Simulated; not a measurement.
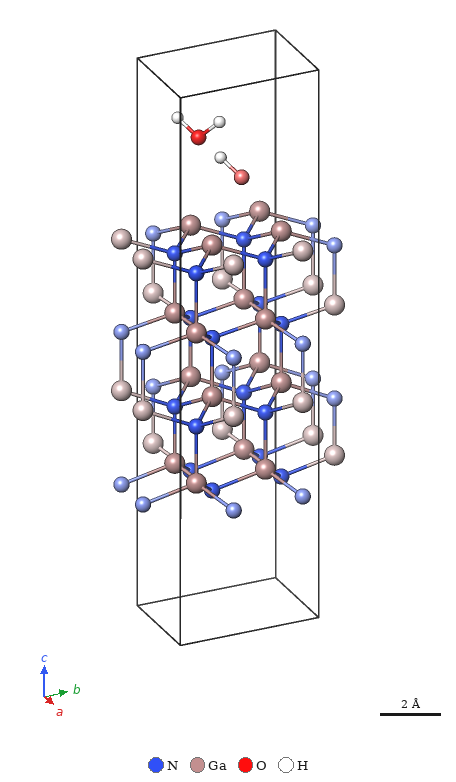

**Figure 1.** The starting structure (ball-and-stick view of the cell of the calculation, with the vacuum cut short, seen slightly off an axis; neighbours outside the cell are drawn fainter). An atom can appear more than once, as a periodic image.

Geometry relaxation, with input and output: Ga16H2N16O (part 1 of 3)

The run: geometry relaxation of Ga16H2N16O (slab, 35 atoms in the cell). Method and program: DFT PBE+D3(BJ), scalar-relativistic, plane waves, PAW, no spin polarisation.

The structure derives from an entry of the Crystallography Open Database. The input holds or restrains some coordinates. Forces given for the steps count only the free coordinates. It belongs to a series of runs on one base structure; here: 1 H2O a cell, donor, over a bridge N-N site.

The program's output
```
Engine: dft, x86_64-unknown-linux-gnu
Pseudopotentials: kind: paw
Pseudopotential: N, paw, valence charge 5, recommended cutoff 420 eV (normal), N.paw
Pseudopotential: Ga, paw, valence charge 13, recommended cutoff 420 eV (normal), Ga.paw
Pseudopotential: O, paw, valence charge 6, recommended cutoff 420 eV (normal), O.paw
Pseudopotential: H, paw, valence charge 1, recommended cutoff 420 eV (normal), H.paw
Functional definition: PBE
  parameter kappa = 0.804
  parameter beta = 0.06672455060314922
  exchange = pbe_x(kappa = kappa, mu = beta*pi^2/3)
  correlation = pbe_c(beta = beta)
Crystal: 35 atoms, lattice volume = 957.882 Å³
Basis set: ecut = 420 eV, 18847 PW (Γ), exchange–correlation on 90×90×384 points (8 copies of the dense FFT grid, shifted against one another)
Bands: 183, of which v1, the nominal top of the filled ones, is band 148 counted from 1 (147 counted from 0)
Symmetry: 1 space group operations
Space group: P1 (ITA 1), of the structure as read, at distance tolerance 9.9e-5 Å
k-points: 5 of 9 (time reversal used)
Non-local potential: N, projectors of the file, l = 0: 2, l = 1: 2, l = 2: 1
Non-local potential: Ga, projectors of the file, l = 0: 2, l = 1: 2, l = 2: 3, l = 3: 1
Non-local potential: O, projectors of the file, l = 0: 2, l = 1: 2, l = 2: 1
Non-local potential: H, projectors of the file, l = 0: 2, l = 1: 1
PAW form: soft (Blöchl's): semilocal exchange-correlation on the pseudo side does not see the compensation charge
PAW one-centre angular grid: N, 110 points (default); XC on 64 Gauss nodes
PAW one-centre angular grid: Ga, 590 points (default); XC on 64 Gauss nodes
PAW one-centre angular grid: O, 110 points (default); XC on 64 Gauss nodes
PAW one-centre angular grid: H, 110 points (default); XC on 64 Gauss nodes
Initial density: superposition of atomic densities (neutral atoms: chi_scale 0, normalization atom), corrected by the library's trained network
Initial wavefunctions: pseudopotential atomic-orbital guess
Functional: x = pbe(κ = 0.804, μ = 0.2195149727645171), c = pbe(β = 0.06672455060314922)
SCF iter   1: F=—  HF=-67279.416151 eV  |F-HF|=—  |Δ(HF+E_count)|=         —  Δρ=1.03e-2  dr2=6.19e0  ethr=1.77e-3  p=0.776 e·Å  D=1.47e-1 V/Å  ΔV_dip=-3.97 eV  dr2_dipole=4.19e0  V_vac-E_F(+/−)=3.45/7.41 eV  ⟨swp⟩=7.2  Hψ=3737  notcnv=0  defer=108
efield: sawtooth ramp at fractional position 0.9960 (placed from the atoms, in the widest stretch of the axis that holds none; the zero of the levels goes with the place), width 0.0400; the density the first Hamiltonian is built on has a dipole p = 0.776 e·Å; the dipole correction subtracts the counter field D = 1.47e-1 V/Å, which shifts the + side's vacuum level by -3.97 eV against the − side's; the planar-averaged density in the ramp window peaks in size at 2.3e-5 e/Å³
preconditioner: auto → LDOS  [metal: Δε(μ)=0.045 eV  Ē_g=15.362 eV  σ=0.050 eV  W_gap=0.47  n_scr=174 (ndim 8)  ℏωp=20.6 eV  f_vac=0.548  D(μ)=20.66/eV (n_scr^D=100)  β→1.0]
SCF iter   2: F=—  HF=-67292.609837 eV  |F-HF|=—  |Δ(HF+E_count)|=    1.32e1  Δρ=6.49e-2  dr2=7.22e2  ethr=1.77e-3  p=1.676 e·Å  D=3.17e-1 V/Å  ΔV_dip=-8.57 eV  dr2_dipole=5.42e2  V_vac-E_F(+/−)=-0.17/8.40 eV  ⟨swp⟩=2.8  Hψ=1472  notcnv=0  defer=143  recentre
SCF iter   3: F=—  HF=-67279.327779 eV  |F-HF|=—  |Δ(HF+E_count)|=    1.33e1  Δρ=7.69e-3  dr2=5.13e0  ethr=1.77e-3  p=0.811 e·Å  D=1.53e-1 V/Å  ΔV_dip=-4.15 eV  dr2_dipole=3.53e0  V_vac-E_F(+/−)=3.32/7.47 eV  ⟨swp⟩=3.0  Hψ=1346  notcnv=0  defer=135
SCF iter   4: F=—  HF=-67279.249997 eV  |F-HF|=—  |Δ(HF+E_count)|=   7.78e-2  Δρ=4.50e-3  dr2=2.27e0  ethr=1.73e-3  p=0.836 e·Å  D=1.58e-1 V/Å  ΔV_dip=-4.28 eV  dr2_dipole=7.69e-1  V_vac-E_F(+/−)=3.31/7.58 eV  ⟨swp⟩=2.0  Hψ=1068  notcnv=0  defer=126
SCF iter   5: F=—  HF=-67279.230835 eV  |F-HF|=—  |Δ(HF+E_count)|=   1.92e-2  Δρ=4.60e-3  dr2=2.81e0  ethr=7.65e-4  p=0.910 e·Å  D=1.72e-1 V/Å  ΔV_dip=-4.65 eV  dr2_dipole=1.22e0  V_vac-E_F(+/−)=2.95/7.61 eV  ⟨swp⟩=1.8  Hψ=785  notcnv=0  defer=137
SCF iter   6: F=—  HF=-67279.204316 eV  |F-HF|=—  |Δ(HF+E_count)|=   2.65e-2  Δρ=1.95e-3  dr2=1.53e-1  ethr=7.65e-4  p=0.980 e·Å  D=1.85e-1 V/Å  ΔV_dip=-5.01 eV  dr2_dipole=3.69e-2  V_vac-E_F(+/−)=2.60/7.61 eV  ⟨swp⟩=2.0  Hψ=845  notcnv=0  defer=136
SCF iter   7: F=—  HF=-67279.204503 eV  |F-HF|=—  |Δ(HF+E_count)|=   1.87e-4  Δρ=2.18e-3  dr2=7.53e-1  ethr=5.18e-5  p=1.063 e·Å  D=2.01e-1 V/Å  ΔV_dip=-5.44 eV  dr2_dipole=3.79e-1  V_vac-E_F(+/−)=2.18/7.62 eV  ⟨swp⟩=2.4  Hψ=1289  notcnv=0  defer=138
SCF iter   8: F=—  HF=-67279.203149 eV  |F-HF|=—  |Δ(HF+E_count)|=   1.35e-3  Δρ=2.77e-3  dr2=7.25e-1  ethr=5.18e-5  p=1.022 e·Å  D=1.93e-1 V/Å  ΔV_dip=-5.22 eV  dr2_dipole=3.90e-1  V_vac-E_F(+/−)=2.43/7.65 eV  ⟨swp⟩=2.8  Hψ=1072  notcnv=0  defer=138
SCF iter   9: F=—  HF=-67279.199398 eV  |F-HF|=—  |Δ(HF+E_count)|=   3.75e-3  Δρ=1.49e-3  dr2=2.15e-1  ethr=5.18e-5  p=1.028 e·Å  D=1.94e-1 V/Å  ΔV_dip=-5.25 eV  dr2_dipole=1.14e-1  V_vac-E_F(+/−)=2.40/7.65 eV  ⟨swp⟩=1.0  Hψ=777  notcnv=0  defer=138
SCF iter  10: F=—  HF=-67279.198240 eV  |F-HF|=—  |Δ(HF+E_count)|=   1.16e-3  Δρ=8.90e-4  dr2=6.00e-2  ethr=5.18e-5  p=1.033 e·Å  D=1.95e-1 V/Å  ΔV_dip=-5.28 eV  dr2_dipole=3.17e-2  V_vac-E_F(+/−)=2.38/7.66 eV  ⟨swp⟩=1.6  Hψ=780  notcnv=0  defer=138
SCF iter  11: F=—  HF=-67279.197684 eV  |F-HF|=—  |Δ(HF+E_count)|=   5.56e-4  Δρ=2.78e-4  dr2=2.27e-3  ethr=2.03e-5  p=1.034 e·Å  D=1.95e-1 V/Å  ΔV_dip=-5.29 eV  dr2_dipole=2.56e-4  V_vac-E_F(+/−)=2.38/7.66 eV  ⟨swp⟩=1.8  Hψ=808  notcnv=0  defer=138
SCF iter  12: F=—  HF=-67279.197593 eV  |F-HF|=—  |Δ(HF+E_count)|=   9.17e-5  Δρ=2.20e-4  dr2=1.39e-3  ethr=7.66e-7  p=1.035 e·Å  D=1.95e-1 V/Å  ΔV_dip=-5.29 eV  dr2_dipole=1.94e-4  V_vac-E_F(+/−)=2.38/7.67 eV  ⟨swp⟩=2.0  Hψ=1476  notcnv=0  defer=138
SCF iter  13: F=—  HF=-67279.197518 eV  |F-HF|=—  |Δ(HF+E_count)|=   7.51e-5  Δρ=1.70e-4  dr2=4.31e-4  ethr=4.68e-7  p=1.035 e·Å  D=1.96e-1 V/Å  ΔV_dip=-5.29 eV  dr2_dipole=2.16e-5  V_vac-E_F(+/−)=2.37/7.67 eV  ⟨swp⟩=2.0  Hψ=1470  notcnv=0  defer=138
SCF iter  14: F=—  HF=-67279.197491 eV  |F-HF|=—  |Δ(HF+E_count)|=   2.70e-5  Δρ=6.91e-5  dr2=9.68e-5  ethr=1.46e-7  p=1.035 e·Å  D=1.95e-1 V/Å  ΔV_dip=-5.29 eV  dr2_dipole=1.20e-6  V_vac-E_F(+/−)=2.37/7.66 eV  ⟨swp⟩=2.0  Hψ=1475  notcnv=0  defer=138
SCF iter  15: F=—  HF=-67279.197491 eV  |F-HF|=—  |Δ(HF+E_count)|=   7.26e-7  Δρ=4.90e-5  dr2=4.88e-5  ethr=3.27e-8  p=1.035 e·Å  D=1.96e-1 V/Å  ΔV_dip=-5.29 eV  dr2_dipole=1.04e-5  V_vac-E_F(+/−)=2.37/7.66 eV  ⟨swp⟩=2.0  Hψ=1405  notcnv=0  defer=138
SCF iter  16: F=-67279.197488 eV  HF=-67279.197493 eV  |F-HF|=4.50e-6  |Δ(HF+E_count)|=   1.56e-6  Δρ=2.99e-5  dr2=1.13e-5  ethr=1.35e-8  p=1.035 e·Å  D=1.95e-1 V/Å  ΔV_dip=-5.29 eV  dr2_dipole=1.33e-6  V_vac-E_F(+/−)=2.37/7.66 eV  ⟨swp⟩=19.6  Hψ=5231  notcnv=0
SCF 1 converged in 16 iterations: F = -67279.197488 eV  dr2 = 1.13e-5
  greatest PAW one-centre occupation: 0.996 electrons in one spin orbital (limit 2), on the Ga atom at site 15 (counted from 0), in its partial waves of l = 2
relax step   1: F+E_penalty+E_count = -67279.19748834 eV  Δ(F+E_penalty+E_count) = +0.000e0 eV  max|allowed force component| = 7.374e-1 eV/Å  Δτ_max = 0.0000 Å  (16 SCF iters, dr2 threshold 4.00e-5 eV, accepted)
Initial density: handed on by an earlier stage of this run
Initial wavefunctions: those handed on with the density
iter 1 solved again at ethr=2.70e-4 eV; its pass at ethr=3.10e-3 eV (dr2=8.00e-1 eV) is discarded
SCF iter   1: F=—  HF=-67279.381679 eV  |F-HF|=—  |Δ(HF+E_count)|=         —  Δρ=8.52e-3  dr2=8.01e-1  ethr=2.70e-4  p=1.035 e·Å  D=1.95e-1 V/Å  ΔV_dip=-5.29 eV  dr2_dipole=2.26e-1  V_vac-E_F(+/−)=2.38/7.67 eV  ⟨swp⟩=2.2  Hψ=3455  notcnv=0  defer=136
efield: sawtooth ramp at fractional position 0.9960 (handed on by an earlier solve), width 0.0400; the density the first Hamiltonian is built on has a dipole p = 1.035 e·Å; the dipole correction subtracts the counter field D = 1.95e-1 V/Å, which shifts the + side's vacuum level by -5.29 eV against the − side's; the planar-averaged density in the ramp window peaks in size at 1.1e-6 e/Å³
preconditioner: auto → LDOS  [metal: Δε(μ)=0.007 eV  Ē_g=15.275 eV  σ=0.050 eV  W_gap=0.08  n_scr=174 (ndim 8)  ℏωp=20.6 eV  f_vac=0.545  D(μ)=51.39/eV (n_scr^D=500)  β→1.0]
SCF iter   2: F=—  HF=-67279.391076 eV  |F-HF|=—  |Δ(HF+E_count)|=   9.40e-3  Δρ=3.21e-3  dr2=1.27e-1  ethr=2.70e-4  p=1.077 e·Å  D=2.03e-1 V/Å  ΔV_dip=-5.50 eV  dr2_dipole=2.00e-3  V_vac-E_F(+/−)=2.16/7.66 eV  ⟨swp⟩=3.6  Hψ=1763  notcnv=0  defer=136
SCF iter   3: F=—  HF=-67279.365063 eV  |F-HF|=—  |Δ(HF+E_count)|=   2.60e-2  Δρ=1.69e-3  dr2=2.36e-2  ethr=4.30e-5  p=1.015 e·Å  D=1.92e-1 V/Å  ΔV_dip=-5.19 eV  dr2_dipole=1.60e-3  V_vac-E_F(+/−)=2.47/7.66 eV  ⟨swp⟩=3.0  Hψ=1885  notcnv=0  defer=137
SCF iter   4: F=—  HF=-67279.359901 eV  |F-HF|=—  |Δ(HF+E_count)|=   5.16e-3  Δρ=2.64e-4  dr2=1.36e-3  ethr=7.96e-6  p=1.030 e·Å  D=1.95e-1 V/Å  ΔV_dip=-5.27 eV  dr2_dipole=3.05e-4  V_vac-E_F(+/−)=2.40/7.66 eV  ⟨swp⟩=3.0  Hψ=1743  notcnv=0  defer=137
SCF iter   5: F=—  HF=-67279.360166 eV  |F-HF|=—  |Δ(HF+E_count)|=   2.65e-4  Δρ=2.01e-4  dr2=1.57e-3  ethr=4.60e-7  p=1.029 e·Å  D=1.94e-1 V/Å  ΔV_dip=-5.26 eV  dr2_dipole=6.53e-4  V_vac-E_F(+/−)=2.41/7.66 eV  ⟨swp⟩=2.0  Hψ=1559  notcnv=0  defer=137
SCF iter   6: F=—  HF=-67279.360147 eV  |F-HF|=—  |Δ(HF+E_count)|=   1.90e-5  Δρ=1.49e-4  dr2=3.35e-4  ethr=4.60e-7  p=1.028 e·Å  D=1.94e-1 V/Å  ΔV_dip=-5.26 eV  dr2_dipole=1.13e-4  V_vac-E_F(+/−)=2.41/7.67 eV  ⟨swp⟩=2.0  Hψ=998  notcnv=0  defer=137
SCF iter   7: F=—  HF=-67279.360195 eV  |F-HF|=—  |Δ(HF+E_count)|=   4.79e-5  Δρ=2.34e-4  dr2=5.20e-4  ethr=1.13e-7  p=1.029 e·Å  D=1.94e-1 V/Å  ΔV_dip=-5.26 eV  dr2_dipole=1.24e-4  V_vac-E_F(+/−)=2.41/7.66 eV  ⟨swp⟩=2.0  Hψ=1176  notcnv=0  defer=137
SCF iter   8: F=—  HF=-67279.360163 eV  |F-HF|=—  |Δ(HF+E_count)|=   3.21e-5  Δρ=4.00e-5  dr2=4.22e-5  ethr=1.13e-7  p=1.029 e·Å  D=1.94e-1 V/Å  ΔV_dip=-5.26 eV  dr2_dipole=1.01e-5  V_vac-E_F(+/−)=2.41/7.66 eV  ⟨swp⟩=2.0  Hψ=900  notcnv=0  defer=137
SCF iter   9: F=-67279.360149 eV  HF=-67279.360164 eV  |F-HF|=1.58e-5  |Δ(HF+E_count)|=   1.71e-6  Δρ=2.84e-5  dr2=2.02e-5  ethr=1.15e-8  p=1.029 e·Å  D=1.94e-1 V/Å  ΔV_dip=-5.26 eV  dr2_dipole=2.20e-6  V_vac-E_F(+/−)=2.41/7.66 eV  ⟨swp⟩=15.8  Hψ=4886  notcnv=0
SCF 2 converged in 9 iterations: F = -67279.360149 eV  dr2 = 2.02e-5
[... from here on the iterations of each SCF are left out, up to the last one ...]
relax step   2: F+E_penalty+E_count = -67279.36014861 eV  Δ(F+E_penalty+E_count) = -1.627e-1 eV  max|allowed force component| = 6.376e-1 eV/Å  Δτ_max = 0.1949 Å  (9 SCF iters, dr2 threshold 3.40e-5 eV, accepted)
[... from here on the SCF iterations and repeated set-up lines of each step are left out, up to the last step ...]
SCF 3 converged in 8 iterations: F = -67279.525131 eV  dr2 = 1.76e-5
relax step   3: F+E_penalty+E_count = -67279.52513148 eV  Δ(F+E_penalty+E_count) = -1.650e-1 eV  max|allowed force component| = 6.668e-1 eV/Å  Δτ_max = 0.1921 Å  (8 SCF iters, dr2 threshold 2.54e-5 eV, accepted)
SCF 4 converged in 7 iterations: F = -67279.692126 eV  dr2 = 4.78e-5
relax step   4: F+E_penalty+E_count = -67279.69212606 eV  Δ(F+E_penalty+E_count) = -1.670e-1 eV  max|allowed force component| = 5.965e-1 eV/Å  Δτ_max = 0.1904 Å  (7 SCF iters, dr2 threshold 1.00e-4 eV, accepted)
SCF 5 converged in 8 iterations: F = -67279.875738 eV  dr2 = 4.77e-5
relax step   5: F+E_penalty+E_count = -67279.87573807 eV  Δ(F+E_penalty+E_count) = -1.836e-1 eV  max|allowed force component| = 6.802e-1 eV/Å  Δτ_max = 0.1951 Å  (8 SCF iters, dr2 threshold 1.00e-4 eV, accepted)
SCF 6 converged in 11 iterations: F = -67280.110147 eV  dr2 = 8.92e-5
relax step   6: F+E_penalty+E_count = -67280.11014682 eV  Δ(F+E_penalty+E_count) = -2.344e-1 eV  max|allowed force component| = 6.543e-1 eV/Å  Δτ_max = 0.1954 Å  (11 SCF iters, dr2 threshold 1.00e-4 eV, accepted)
SCF 7 converged in 32 iterations: F = -67280.346701 eV  dr2 = 7.85e-6
relax step   7: F+E_penalty+E_count = -67280.34670070 eV  Δ(F+E_penalty+E_count) = -2.366e-1 eV  max|allowed force component| = 6.044e-1 eV/Å  Δτ_max = 0.1956 Å  (32 SCF iters, dr2 threshold 1.00e-4 eV, accepted)
SCF 8 converged in 19 iterations: F = -67280.475420 eV  dr2 = 8.61e-5
relax step   8: F+E_penalty+E_count = -67280.47541990 eV  Δ(F+E_penalty+E_count) = -1.287e-1 eV  max|allowed force component| = 1.023e0 eV/Å  Δτ_max = 0.1951 Å  (19 SCF iters, dr2 threshold 1.00e-4 eV, accepted)
SCF 9 converged in 11 iterations: F = -67280.534762 eV  dr2 = 3.82e-5
relax step   9: F+E_penalty+E_count = -67280.53476157 eV  Δ(F+E_penalty+E_count) = -5.934e-2 eV  max|allowed force component| = 6.081e-1 eV/Å  Δτ_max = 0.2000 Å  (11 SCF iters, dr2 threshold 1.00e-4 eV, accepted)
SCF 10 converged in 6 iterations: F = -67280.570815 eV  dr2 = 3.00e-5
relax step  10: F+E_penalty+E_count = -67280.57081492 eV  Δ(F+E_penalty+E_count) = -3.605e-2 eV  max|allowed force component| = 3.629e-1 eV/Å  Δτ_max = 0.1952 Å  (6 SCF iters, dr2 threshold 1.00e-4 eV, accepted)
SCF 11 converged in 7 iterations: F = -67280.592445 eV  dr2 = 1.17e-5
relax step  11: F+E_penalty+E_count = -67280.59244472 eV  Δ(F+E_penalty+E_count) = -2.163e-2 eV  max|allowed force component| = 2.152e-1 eV/Å  Δτ_max = 0.1953 Å  (7 SCF iters, dr2 threshold 4.65e-5 eV, accepted)
SCF 12 converged in 7 iterations: F = -67280.612002 eV  dr2 = 1.16e-5
relax step  12: F+E_penalty+E_count = -67280.61200173 eV  Δ(F+E_penalty+E_count) = -1.956e-2 eV  max|allowed force component| = 1.827e-1 eV/Å  Δτ_max = 0.1994 Å  (7 SCF iters, dr2 threshold 1.63e-5 eV, accepted)
SCF 13 converged in 7 iterations: F = -67280.623237 eV  dr2 = 2.64e-6
relax step  13: F+E_penalty+E_count = -67280.62323667 eV  Δ(F+E_penalty+E_count) = -1.123e-2 eV  max|allowed force component| = 2.204e-1 eV/Å  Δτ_max = 0.1965 Å  (7 SCF iters, dr2 threshold 1.17e-5 eV, accepted)
SCF 14 converged in 7 iterations: F = -67280.627093 eV  dr2 = 5.49e-6
relax step  14: F+E_penalty+E_count = -67280.62709284 eV  Δ(F+E_penalty+E_count) = -3.856e-3 eV  max|allowed force component| = 1.861e-1 eV/Å  Δτ_max = 0.1937 Å  (7 SCF iters, dr2 threshold 3.50e-5 eV, accepted)
SCF 15 converged in 6 iterations: F = -67280.631796 eV  dr2 = 3.70e-6
relax step  15: F+E_penalty+E_count = -67280.63179602 eV  Δ(F+E_penalty+E_count) = -4.703e-3 eV  max|allowed force component| = 8.584e-2 eV/Å  Δτ_max = 0.0745 Å  (6 SCF iters, dr2 threshold 2.47e-5 eV, accepted)
SCF 16 converged in 9 iterations: F = -67280.632318 eV  dr2 = 8.45e-9
relax step  16: F+E_penalty+E_count = -67280.63231813 eV  Δ(F+E_penalty+E_count) = -5.221e-4 eV  max|allowed force component| = 4.389e-2 eV/Å  Δτ_max = 0.0133 Å  (9 SCF iters, accepted)
SCF iter   1: F=—  HF=-67280.632382 eV  |F-HF|=—  |Δ(HF+E_count)|=         —  Δρ=2.63e-4  dr2=2.14e-4  ethr=9.88e-7  p=1.045 e·Å  D=1.97e-1 V/Å  ΔV_dip=-5.34 eV  dr2_dipole=2.24e-7  V_vac-E_F(+/−)=2.37/7.71 eV  ⟨swp⟩=3.0  Hψ=2422  notcnv=0  defer=121
efield: sawtooth ramp at fractional position 0.9960 (handed on by an earlier solve), width 0.0400; the density the first Hamiltonian is built on has a dipole p = 1.045 e·Å; the dipole correction subtracts the counter field D = 1.97e-1 V/Å, which shifts the + side's vacuum level by -5.34 eV against the − side's; the planar-averaged density in the ramp window peaks in size at 7.9e-6 e/Å³
preconditioner: auto → LDOS  [metal: Δε(μ)=0.032 eV  Ē_g=15.352 eV  σ=0.050 eV  W_gap=0.32  n_scr=174 (ndim 8)  ℏωp=20.6 eV  f_vac=0.558  D(μ)=39.45/eV (n_scr^D=328)  β→1.0]
SCF iter   2: F=—  HF=-67280.632462 eV  |F-HF|=—  |Δ(HF+E_count)|=   7.98e-5  Δρ=6.17e-5  dr2=8.37e-5  ethr=7.21e-8  p=1.046 e·Å  D=1.98e-1 V/Å  ΔV_dip=-5.35 eV  dr2_dipole=1.11e-5  V_vac-E_F(+/−)=2.36/7.71 eV  ⟨swp⟩=2.4  Hψ=1769  notcnv=0  defer=122
SCF iter   3: F=—  HF=-67280.632511 eV  |F-HF|=—  |Δ(HF+E_count)|=   4.84e-5  Δρ=8.04e-5  dr2=1.93e-4  ethr=2.83e-8  p=1.042 e·Å  D=1.97e-1 V/Å  ΔV_dip=-5.33 eV  dr2_dipole=4.33e-5  V_vac-E_F(+/−)=2.39/7.71 eV  ⟨swp⟩=3.0  Hψ=1682  notcnv=0  defer=122
SCF iter   4: F=—  HF=-67280.632475 eV  |F-HF|=—  |Δ(HF+E_count)|=   3.52e-5  Δρ=2.11e-5  dr2=1.43e-5  ethr=2.83e-8  p=1.045 e·Å  D=1.97e-1 V/Å  ΔV_dip=-5.34 eV  dr2_dipole=3.67e-6  V_vac-E_F(+/−)=2.37/7.71 eV  ⟨swp⟩=2.4  Hψ=1492  notcnv=0  defer=122
SCF iter   5: F=—  HF=-67280.632473 eV  |F-HF|=—  |Δ(HF+E_count)|=   2.71e-6  Δρ=7.23e-6  dr2=7.54e-7  ethr=4.84e-9  p=1.044 e·Å  D=1.97e-1 V/Å  ΔV_dip=-5.34 eV  dr2_dipole=1.24e-8  V_vac-E_F(+/−)=2.37/7.71 eV  ⟨swp⟩=2.2  Hψ=1261  notcnv=0  defer=122
SCF iter   6: F=-67280.632473 eV  HF=-67280.632473 eV  |F-HF|=5.37e-8  |Δ(HF+E_count)|=   1.18e-7  Δρ=2.16e-6  dr2=7.63e-8  ethr=3.38e-11  p=1.044 e·Å  D=1.97e-1 V/Å  ΔV_dip=-5.34 eV  dr2_dipole=4.37e-9  V_vac-E_F(+/−)=2.37/7.71 eV  ⟨swp⟩=11.6  Hψ=5353  notcnv=0
SCF 17 converged in 6 iterations: F = -67280.632473 eV  dr2 = 7.63e-8
relax step  17: F+E_penalty+E_count = -67280.63247261 eV  Δ(F+E_penalty+E_count) = -1.545e-4 eV  max|allowed force component| = 1.629e-2 eV/Å  Δτ_max = 0.0127 Å  (6 SCF iters, accepted)
```

Run time: the PBE+D3(BJ) relaxation behind this (35 atoms in its input) took 6.8 min (wall time) on 4 threads of AMD EPYC 9R14 (Zen 4), with a peak memory of 3.6 GiB. Command: `dft run input.yaml --threads 4 --pin off --max-ram 12288MiB --backend cpu --events-out ev --progress --plain --runs-dir out`. The host was shared, and the program was a development build.
